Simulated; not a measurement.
# Bands by layer and vacuum level of trilayer H-MoSe2, part 2 of 4

How far below the vacuum do the levels of trilayer H-MoSe2 lie, and where along the normal do they sit?

DFT, PBEsol, plane-wave PAW, default files, scalar-relativistic.

So far, gap on the k-mesh (eV): step 2 (relaxation) 0.670.

### Step 3. Layer-resolved bands, DOS and potential

The main run: bands along the zone's path, each state's share in the top and middle regions, the DOS and the planar potential.

Contents of input.yaml:

```yaml
crystal:
  lattice:
    - [3.2920018926, -3.0e-10, 0.0]
    - [-1.6460009461, 2.8509572685, 0.0]
    - [0.0, 0.0, 31.1535359994]
  atoms:
    - { symbol: Se, position: [0.3333333333, 0.6666666667, 0.7471065757] }
    - { symbol: Mo, position: [0.6666666667, 0.3333333333, 0.6942138228] }
    - { symbol: Se, position: [0.3333333333, 0.6666666667, 0.641284096] }
    - { symbol: Se, position: [0.6666666667, 0.3333333333, 0.5527636733] }
    - { symbol: Mo, position: [0.0, 0.0, 0.5000579565] }
    - { symbol: Se, position: [0.6666666667, 0.3333333333, 0.4471653345] }
    - { symbol: Se, position: [0.0, 0.0, 0.3585707437] }
    - { symbol: Mo, position: [0.3333333333, 0.6666666667, 0.305746508] }
    - { symbol: Se, position: [0.0, 0.0, 0.2527800565] }
kpoints:
  mp_grid: { grid: [12, 12, 1] }
scf:
  occupations: { method: fermi_dirac, width: 0.02 }
  n_extra_bands: 11
hamiltonian:
  xc: pbesol
  pseudopotentials: { kind: paw }
output:
  forces: true
  write_potential: true
  volumetric_format: []
  dos:
    projected: true
    de: 0.05
    e_range: [-30, 12]
    method: { smearing: { sigma: 0.12, scheme: gaussian } }
  eigenstates:
    kpoints:
      - [0.33333333, 0.33333333, 0.0]
      - [0.31666667, 0.31666667, 0.0]
      - [0.3, 0.3, 0.0]
      - [0.28333333, 0.28333333, 0.0]
      - [0.26666667, 0.26666667, 0.0]
      - [0.25, 0.25, 0.0]
      # [... 40 more points ...]
      - [0.36666667, 0.26666667, 0.0]
      - [0.35, 0.3, 0.0]
    e_range: [-8.0, 6.0]
    unfold:
      supercell_matrix: [[1, 0, 0], [0, 1, 0], [0, 0, 1]]
      layers:
        axis: 3
        edges: [0.124384, 0.332265, 0.420585, 0.579302, 0.667748, 0.875502]
```

Command:

```bash
> dft run input.yaml --threads 4 --pin off --max-ram 11264MiB --backend cpu --events-out ev --progress --plain --runs-dir out
```

Numbers of over 12 decimals in the logs are rounded to 6 here.

Log:

```text
[...]
Crystal: 9 atoms, lattice volume = 292.387 Å³
Basis set: ecut = 420 eV, 5853 PW (Γ), exchange–correlation on 48×48×432 points (8 copies of the dense FFT grid, shifted against one another)
Bands: 80, of which v1, the nominal top of the filled ones, is band 69 counted from 1 (68 counted from 0)
Symmetry: 6 space group operations
[...]
k-points: 19 of 144 (time reversal used)
[...]
SCF iter   1: F=—  HF=-47243.971437 eV  |F-HF|=—  |Δ(HF+E_count)|=         —  Δρ=4.75e-3  dr2=1.93e-1  ethr=1.77e-3  ⟨swp⟩=8.3  Hψ=5720  notcnv=0
[...]
SCF iter  10: F=-47243.962629 eV  HF=-47243.962629 eV  |F-HF|=1.93e-8  |Δ(HF+E_count)|=   3.14e-8  Δρ=1.87e-6  dr2=2.62e-8  ethr=7.25e-11  ⟨swp⟩=16.5  Hψ=11381  notcnv=0
SCF 1 converged in 10 iterations: F = -47243.962629 eV  dr2 = 2.62e-8
[...]
NSCF: frozen V_eff on 48 k-points
[...]
SCF converged after 10 iterations
Free energy (F): -47243.962629 eV
[...]
Internal energy: -47243.962629 eV  (E = F + TS)
E sigma→0 (E₀):  -47243.962629 eV
Fermi energy:    6.388060 eV
[...]
--- Forces (eV/Å), atoms counted from 1 ---
  atom   1  Se    -0.00000000    -0.00000000     0.09329289
  atom   2  Mo     0.00000000     0.00000000     0.09769579
  atom   3  Se    -0.00000000     0.00000000     0.06160536
  atom   4  Se    -0.00000000    -0.00000000    -0.02131082
  atom   5  Mo     0.00000000     0.00000000    -0.00145552
  atom   6  Se     0.00000000    -0.00000000     0.02103033
  atom   7  Se    -0.00000000    -0.00000000    -0.06121544
  atom   8  Mo     0.00000000     0.00000000    -0.09836744
  atom   9  Se     0.00000000    -0.00000000    -0.09130532
  max |Σ_I F_I| component: 3.02e-5 eV/Å
--- Band table (eV; the first three rows and the last of 19) ---
  k-point 0: bands = [... 65 lower, 4.5273, 4.8894, 5.9046, 6.0787, 8.0755, 8.0755, 8.2046, 8.2046, ... 7 higher]
  k-point 1: bands = [... 65 lower, 4.6967, 4.9073, 5.7400, 5.8547, 7.9011, 7.9871, 8.0795, 8.1117, ... 7 higher]
  k-point 2: bands = [... 65 lower, 4.6713, 4.8239, 5.1793, 5.2921, 7.3919, 7.5473, 7.6464, 7.7723, ... 7 higher]
  k-point 18: bands = [... 65 lower, 3.4611, 5.2456, 5.3468, 5.4688, 6.7511, 6.8231, 6.9395, 7.7870, ... 7 higher]
```

Wall time 60 s (4 threads of Arm Neoverse V1, shared host); peak memory 1.3 GiB.

This step gave:

- free energy: -47243.9626 eV
- Fermi energy: 6.388 eV
- gap on the k-mesh: 0.6681 eV
- zero of energy: valence-band maximum
- share of occupied states in no projected shell: 0.0093 of the occupied states in the window

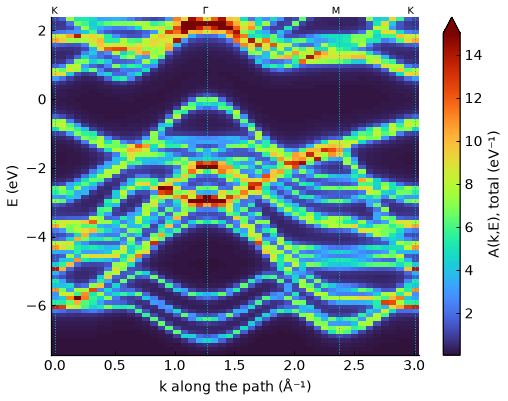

A(k,E), total over k along the path and E. Zero: valence-band maximum.

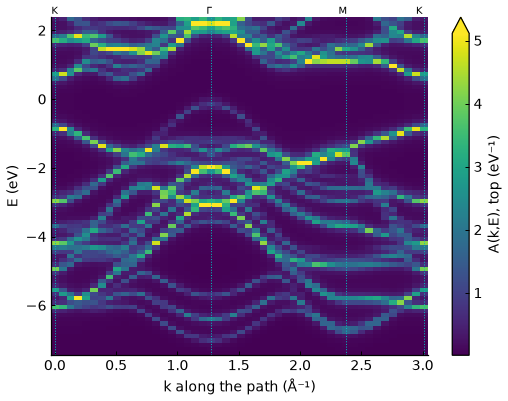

A(k,E), top over k along the path and E. Zero: valence-band maximum.

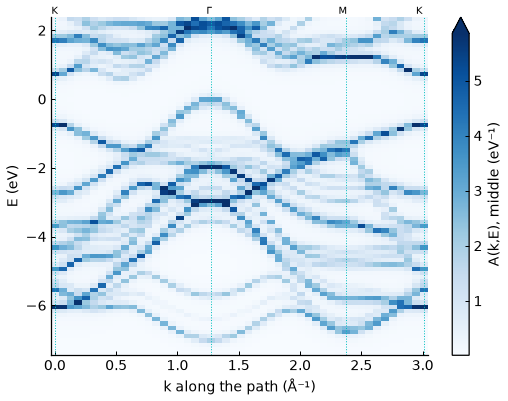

A(k,E), middle over k along the path and E. Zero: valence-band maximum.

Peaks of A(k,E) at the labelled points: for each region the eleven nearest the zero at most, each over 6 % of that point's highest, and the highest may be left out; weight and spread sum the levels within three half widths or 0.3 eV, so near peaks share levels. Peaks of the spectral function, the first 40 of 84 rows:

| point | weight on | E (eV) | A (1/eV) | weight near the peak | rms spread of levels (eV) |
| --- | --- | --- | --- | --- | --- |
| K | total | -2.75 | 7.379 | 3 | 0.144 |
| K | total | -2.61 | 7.109 | 2 | 0.071 |
| K | total | -0.83 | 8.022 | 3 | 0.091 |
| K | total | -0.73 | 8.582 | 3 | 0.091 |
| K | total | -0.61 | 7.662 | 3 | 0.091 |
| K | total | 0.69 | 9.186 | 3 | 0.078 |
| K | total | 0.73 | 9.515 | 3 | 0.078 |
| K | total | 0.85 | 7.806 | 3 | 0.078 |
| K | total | 1.75 | 11.46 | 3 | 0.059 |
| K | total | 1.85 | 8.665 | 3 | 0.059 |
| K | top | -4.93 | 4.027 | 0.659 | 0.014 |
| K | top | -4.37 | 2.625 | 1.01 | 0.078 |
| K | top | -4.21 | 4.235 | 1.01 | 0.078 |
| K | top | -3.71 | 1.758 | 0.273 | 0.018 |
| K | top | -2.97 | 4.227 | 0.714 | 0.057 |
| K | top | -2.77 | 0.618 | 0.715 | 0.058 |
| K | top | -0.83 | 5.631 | 0.893 | 0.012 |
| K | top | 0.67 | 5.691 | 0.897 | 0.007 |
| K | top | 1.75 | 5.292 | 0.924 | 0.02 |
| K | middle | -4.35 | 3.82 | 0.88 | 0.058 |
| K | middle | -3.65 | 3.991 | 0.87 | 0.038 |
| K | middle | -2.95 | 0.651 | 0.711 | 0.056 |
| K | middle | -2.75 | 4.192 | 0.852 | 0.078 |
| K | middle | -2.63 | 1.425 | 0.796 | 0.054 |
| K | middle | -0.73 | 6.131 | 0.98 | 0.018 |
| K | middle | 0.75 | 6.259 | 0.994 | 0.009 |
| K | middle | 1.71 | 4.363 | 0.932 | 0.064 |
| K | middle | 1.85 | 2.257 | 0.932 | 0.064 |
| Γ | total | -2.01 | 18.58 | 6 | 0.085 |
| Γ | total | -1.97 | 19.01 | 6 | 0.085 |
| Γ | total | -1.83 | 15.09 | 7 | 0.155 |
| Γ | total | -1.55 | 7.337 | 3 | 0.127 |
| Γ | total | -1.19 | 6.745 | 1 | 0 |
| Γ | total | -0.17 | 6.939 | 2 | 0.087 |
| Γ | total | -0.01 | 6.726 | 2 | 0.087 |
| Γ | total | 2.01 | 14.96 | 6 | 0.095 |
| Γ | total | 2.13 | 17.52 | 8 | 0.145 |
| Γ | total | 2.23 | 17.24 | 10 | 0.179 |
| Γ | top | -3.05 | 10.31 | 1.675 | 0.012 |
| Γ | top | -2.57 | 1.709 | 0.236 | 0.005 |

The DOS has structure finer than the step of the table below, so its rows give means over 1 eV, whole bins alone (the curve runs from -17.2 to 2.03 eV). Peaks (eV: height): total -13.2: 12.1, -3.7: 11.0, -2.4: 11.8, 1.5: 13.1; Se 4p -5.8: 6.20, -4.6: 5.67, -3.7: 6.56, -2.4: 7.31; Mo 4d -3.7: 3.95, -2.4: 3.98, -1.4: 5.51, 1.5: 8.29; Se 4s -13.2: 10.2; Mo 5s -14.8: 0.520, -14.3: 0.487, -13.9: 0.417, -4.6: 0.361.

* holds the states left over by the projection beside any projected weight of its own. DOS against E, zero at the valence-band maximum; means over each step; values in states/eV/cell:

| E (eV) | total | Se 4p | Mo 4d | Se 4s | Mo 5s | Mo 5p* |
| --- | --- | --- | --- | --- | --- | --- |
| -16 | 0.00389 | 2.6e-5 | 1.7e-5 | 0.00239 | 0.00145 | 3.0e-6 |
| -15 | 1.10 | 0.0331 | 0.0125 | 0.721 | 0.328 | 0.00428 |
| -14 | 4.16 | 0.177 | 0.202 | 3.36 | 0.380 | 0.0366 |
| -13 | 6.74 | 0.144 | 0.738 | 5.70 | 0.100 | 0.0423 |
| -12 | 4.9e-4 | 0 | 7.2e-5 | 4.1e-4 | 0 | 8.0e-7 |
| -11 | 0 | 0 | 0 | 0 | 0 | 0 |
| -10 | 0 | 0 | 0 | 0 | 0 | 0 |
| -9 | 0 | 0 | 0 | 0 | 0 | 0 |
| -8 | 0 | 0 | 0 | 0 | 0 | 0 |
| -7 | 0.677 | 0.482 | 0.127 | 0.0157 | 0.0459 | 0.00721 |
| -6 | 6.58 | 4.46 | 1.68 | 0.115 | 0.238 | 0.0781 |
| -5 | 5.69 | 3.66 | 1.52 | 0.242 | 0.172 | 0.0892 |
| -4 | 8.16 | 4.91 | 2.67 | 0.296 | 0.156 | 0.127 |
| -3 | 7.06 | 4.01 | 2.77 | 0.127 | 0.0351 | 0.114 |
| -2 | 8.45 | 5.05 | 3.02 | 0.156 | 0.0502 | 0.179 |
| -1 | 5.18 | 1.90 | 3.06 | 0.0750 | 0.0429 | 0.0936 |
| 0 | 0.226 | 0.107 | 0.0996 | 0.0131 | 0.00261 | 0.00322 |
| 1 | 6.74 | 1.79 | 4.59 | 0.113 | 0.0889 | 0.162 |

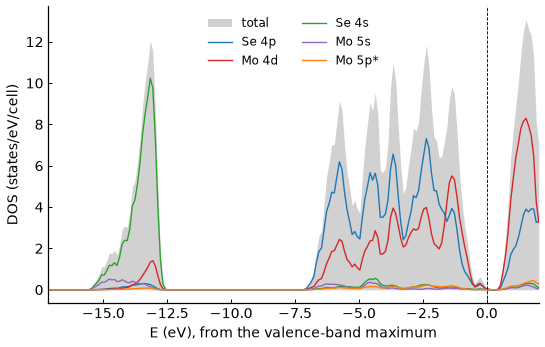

DOS, plotted against E.

This run's widths, added to any smearing of the DOS itself: Gaussian 0.2 eV, Lorentzian 0.2 eV plus 0.08 an eV of depth. Table of intensity by binding energy, zero at the valence-band maximum; values in % of the maximum within 13 eV:

| binding energy (eV) | 21.2 eV | 40.8 eV | 1486.7 eV | 2984.3 eV | 9251.7 eV |
| --- | --- | --- | --- | --- | --- |
| 0 | 6.15 | 5.58 | 6.79 | 6.19 | 2.62 |
| 2 | 81.6 | 67.9 | 82.8 | 75.2 | 28.5 |
| 4 | 75.9 | 61.9 | 78.2 | 72.9 | 30.4 |
| 6 | 57.1 | 41.5 | 59.3 | 56.3 | 23.2 |
| 8 | 3.88 | 3.11 | 5.40 | 5.87 | 3.63 |
| 10 | 1.22 | 1.59 | 4.67 | 6.30 | 5.61 |
| 12 | - | 4.05 | 18.8 | 28.0 | 27.9 |
| 14 | - | 10.8 | 57.3 | 85.5 | 84.6 |
| 16 | - | 1.58 | 8.58 | 12.8 | 12.6 |

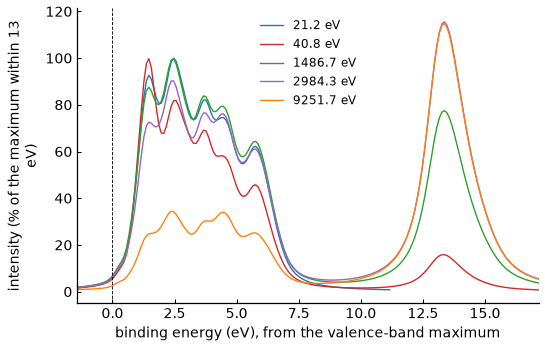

Intensity, plotted against binding energy.

Maxima picked by a test of local sharpness, so broad peaks and shoulders can be missing; peaks within 0.45 eV of a curve's cut are left out. Valence peaks, by row:

| photon energy (eV) | binding energy (eV) | height (% of the maximum within 13 eV) | main shell | its share (%) |
| --- | --- | --- | --- | --- |
| 21.2 | 5.741 | 62.36 | Se 4p | 65.19 |
| 21.2 | 4.441 | 74.7 | Se 4p | 61.78 |
| 21.2 | 3.691 | 82.38 | Se 4p | 55.48 |
| 21.2 | 2.491 | 100 | Se 4p | 57.33 |
| 21.2 | 1.491 | 92.72 | Mo 4d | 60.24 |
| 40.8 | 13.34 | 15.87 | Mo 4d | 55.4 |
| 40.8 | 5.741 | 45.86 | Mo 4d | 74.79 |
| 40.8 | 3.691 | 69.34 | Mo 4d | 81.48 |
| 40.8 | 2.541 | 82.13 | Mo 4d | 79.96 |
| 40.8 | 1.441 | 100 | Mo 4d | 89.55 |
| 1487 | 13.34 | 77.58 | Se 4s | 90.95 |
| 1487 | 5.741 | 64.49 | Se 4p | 65.97 |
| 1487 | 4.441 | 79.53 | Se 4p | 60.06 |
| 1487 | 3.691 | 84.05 | Se 4p | 57.86 |
| 1487 | 2.441 | 100 | Se 4p | 59.53 |
| 1487 | 1.441 | 87.63 | Mo 4d | 53.81 |
| 2984 | 13.34 | 115.6 | Se 4s | 95.09 |
| 2984 | 5.741 | 61.21 | Se 4p | 72.09 |
| 2984 | 4.441 | 76.28 | Se 4p | 64.84 |
| 2984 | 3.691 | 76.77 | Se 4p | 66.19 |
| 2984 | 2.391 | 90.6 | Se 4p | 68.21 |
| 2984 | 1.491 | 72.67 | Se 4p | 54.94 |
| 9252 | 13.34 | 114.9 | Se 4s | 97.94 |
| 9252 | 5.691 | 25.24 | Se 4p | 68.19 |
| 9252 | 4.441 | 34.09 | Se 4p | 56.69 |
| 9252 | 2.391 | 34.52 | Se 4p | 70.01 |

From the valence-band maximum. The planar mean, electrostatic potential by z:

| z (Å) | planar mean, electrostatic potential (eV) |
| --- | --- |
| 0 | 4.68 |
| 2 | 4.72 |
| 4 | 4.74 |
| 6 | 4.58 |
| 8 | -5.39 |
| 10 | -11.7 |
| 12 | -0.279 |
| 14 | -5.47 |
| 16 | -12.9 |
| 18 | -1.02 |
| 20 | -5.50 |
| 22 | -13.8 |
| 24 | -1.67 |
| 26 | 4.59 |
| 28 | 4.64 |
| 30 | 4.67 |

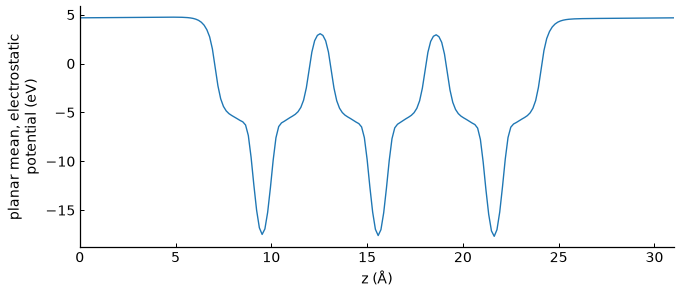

Planar mean, electrostatic potential against z.

Shapes are the site's partial DOS without matrix elements, which overweights lines from ligand s bands. Intensity against emission energy less the core level's binding energy, zero at the valence-band maximum; read off at these points; values in % of the unpolarised maximum:

| emission energy less the core level's binding energy (eV) | Se K-beta valence | Se K-beta valence, E along x | Se K-beta valence, E along y | Se K-beta valence, E along z | Se L3-N1 | Mo L-beta2 |
| --- | --- | --- | --- | --- | --- | --- |
| -17.0 | 2.36 | 2.33 | 2.33 | 2.43 | 10.6 | 2.41 |
| -16.0 | 3.02 | 2.98 | 2.98 | 3.09 | 20.2 | 3.49 |
| -15.0 | 3.99 | 3.94 | 3.94 | 4.09 | 43.7 | 5.61 |
| -14.0 | 5.11 | 5.03 | 5.03 | 5.25 | 84.3 | 9.26 |
| -13.0 | 5.78 | 5.67 | 5.67 | 5.99 | 92.0 | 11.1 |
| -12.0 | 6.29 | 6.20 | 6.20 | 6.47 | 42.2 | 8.41 |
| -11.0 | 7.55 | 7.49 | 7.49 | 7.68 | 18.6 | 6.74 |
| -10.0 | 10.1 | 10.1 | 10.1 | 10.2 | 10.1 | 7.08 |
| -9.0 | 14.9 | 14.9 | 14.9 | 14.8 | 6.49 | 9.18 |
| -8.0 | 24.4 | 24.6 | 24.6 | 24.1 | 4.85 | 14.3 |
| -7.0 | 43.8 | 44.5 | 44.5 | 42.4 | 4.69 | 26.5 |
| -6.0 | 70.8 | 72.1 | 72.1 | 68.1 | 6.20 | 47.7 |
| -5.0 | 88.7 | 87.2 | 87.2 | 91.8 | 8.81 | 65.4 |
| -4.0 | 98.3 | 96.1 | 96.1 | 103 | 9.27 | 83.8 |
| -3.5 | 99.8 | 98.2 | 98.2 | 103 | 7.61 | 91.2 |
| -3.3 | 100.0 | 98.1 | 98.1 | 104 | 7.13 | 93.5 |
| -3.0 | 99.8 | 97.1 | 97.1 | 105 | 6.81 | 96.3 |
| -2.6 | 98.2 | 93.8 | 93.8 | 107 | 6.81 | 99.1 |
| -2.0 | 89.8 | 83.6 | 83.6 | 102 | 5.98 | 99.8 |
| -1.0 | 60.1 | 55.0 | 55.0 | 70.3 | 3.80 | 80.5 |
| 0.0 | 32.3 | 29.4 | 29.4 | 38.1 | 1.93 | 37.0 |
| 1.0 | 18.0 | 16.6 | 16.6 | 20.9 | 1.12 | 17.4 |

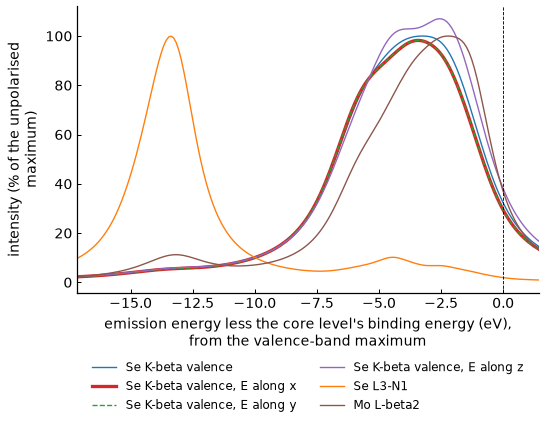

Intensity against emission energy less the core level's binding energy.

Recipe: projected DOS times atomic cross section and asymmetry factor (linear light, 30° from the polarisation), occupied states only, Fermi edge at 300 K, a Lorentzian width of 0.2 eV growing by 0.08 eV per eV of binding energy, and a resolution of 0.2 eV. Each atom is damped by exp[−depth/(λ cos θ)], θ = 60° from the normal, λ from the universal curve. Curves are cut 10 eV under the photon energy, above any shell that the free atom's threshold puts out of reach, or at the lower edge of the window: 11.2 eV at 21.2 eV, 17.2 eV at 40.8 eV, 17.2 eV at 1486.7 eV, 17.2 eV at 2984.3 eV and 17.2 eV at 9251.7 eV. A star in tables and legends marks shells that hold the states left over by the projection (0.9 % of the filled ones), a stand-in for orbitals that the files don't project on. Matrix elements of the solid and inelastic losses aren't modelled, nor non-dipole terms, which matter above 3 keV.

Share of each shell in the spectrum's area (%), by photon energy:

| shell | 21.2 eV | 40.8 eV | 1486.7 eV | 2984.3 eV | 9251.7 eV |
| --- | --- | --- | --- | --- | --- |
| Se 4s | 0.0 | 4.5 | 30.8 | 44.1 | 70.0 |
| Se 4p | 55.6 | 16.7 | 40.8 | 38.9 | 23.7 |
| Mo 5s | 0.0 | 0.2 | 0.9 | 1.3 | 2.3 |
| Mo 4d | 44.3 | 78.6 | 27.5 | 15.5 | 3.8 |

Cross sections used, in Mb an electron:

| shell | 21.2 eV | 40.8 eV | 1486.7 eV | 2984.3 eV | 9251.7 eV |
| --- | --- | --- | --- | --- | --- |
| Se 4s | - | 0.075 | 0.0011 | 2.8e-4 | 2.4e-5 |
| Se 4p | 2.0 | 0.14 | 6.9e-4 | 1.3e-4 | 4.9e-6 |
| Mo 5s | 0.022 | 0.027 | 2.2e-4 | 5.9e-5 | 5.6e-6 |
| Mo 4d | 5.0 | 1.6 | 8.4e-4 | 9.3e-5 | 1.5e-6 |

Regions along c: top from 20.8 to 27.3 Å, middle from 13.1 to 18.0 Å.

States with weight above 0.08 nearest the zero at K of the zone, within the window kept, -7.0 to 2.3 eV (levels that the program groups as degenerate share a row):

| E (eV) | weight, total | weight, top | weight, middle |
| --- | --- | --- | --- |
| -2.62 | 1.00 | 0.00 | 0.14 |
| -0.83 | 1.00 | 0.88 | 0.01 |
| -0.73 | 1.00 | 0.01 | 0.96 |
| -0.61 | 1.00 | 0.00 | 0.02 |
| 0.67 | 1.00 | 0.89 | 0.00 |
| 0.74 | 1.00 | 0.01 | 0.99 |
| 0.86 | 1.00 | 0.00 | 0.01 |
| 1.71 | 1.00 | 0.21 | 0.63 |
| 1.76 | 1.00 | 0.71 | 0.03 |
| 1.85 | 1.00 | 0.00 | 0.27 |

States with weight above 0.08 nearest the zero at Γ of the zone, within the window kept, -7.0 to 2.3 eV (levels that the program groups as degenerate share a row):

| E (eV) | weight, total | weight, top | weight, middle |
| --- | --- | --- | --- |
| -2.02 | 2.00 | 1.38 | 0.16 |
| -1.96 | 2.00 | 0.13 | 1.77 |
| -1.82 | 2.00 | 0.00 | 0.04 |
| -1.55 | 1.00 | 0.44 | 0.15 |
| -1.19 | 1.00 | 0.25 | 0.22 |
| -0.17 | 1.00 | 0.21 | 0.31 |
| 0.00 | 1.00 | 0.03 | 0.50 |
| 2.00 | 2.00 | 0.52 | 0.80 |
| 2.13 | 2.00 | 0.44 | 0.74 |
| 2.23 | 2.00 | 0.74 | 0.59 |

States with weight above 0.08 nearest the zero at M of the zone, within the window kept, -7.0 to 2.3 eV (levels that the program groups as degenerate share a row):

| E (eV) | weight, total | weight, top | weight, middle |
| --- | --- | --- | --- |
| -1.58 | 1.00 | 0.60 | 0.20 |
| -1.46 | 1.00 | 0.17 | 0.59 |
| -1.44 | 1.00 | 0.30 | 0.20 |
| -1.33 | 1.00 | 0.00 | 0.11 |
| -1.23 | 1.00 | 0.04 | 0.30 |
| 1.12 | 1.00 | 0.87 | 0.08 |
| 1.21 | 1.00 | 0.07 | 0.87 |
| 1.32 | 1.00 | 0.00 | 0.04 |
| 1.50 | 1.00 | 0.68 | 0.18 |
| 1.65 | 1.00 | 0.18 | 0.67 |

The largest force component on a free atom is 0.098 eV/Å. The relaxation held a dispersion term that this run leaves out, so the two needn't agree; the term doesn't enter the levels.

(Part 2 of 4 ends here.)

[Logs are printed without paths, hosts, clocks, repeated set-up lines and the standing remarks that a program may print on its own settings, such as how far it seeks lower states.]

[Hosts, paths, dates, database ids (printed as entryN), source tags and the programs' standing remarks are cut or masked in the printed files.]

[Maps of the electrostatic potential energy from the program leave out the sawtooth potential of an applied field or a dipole correction, so their vacuum need not be flat; work functions include it.]
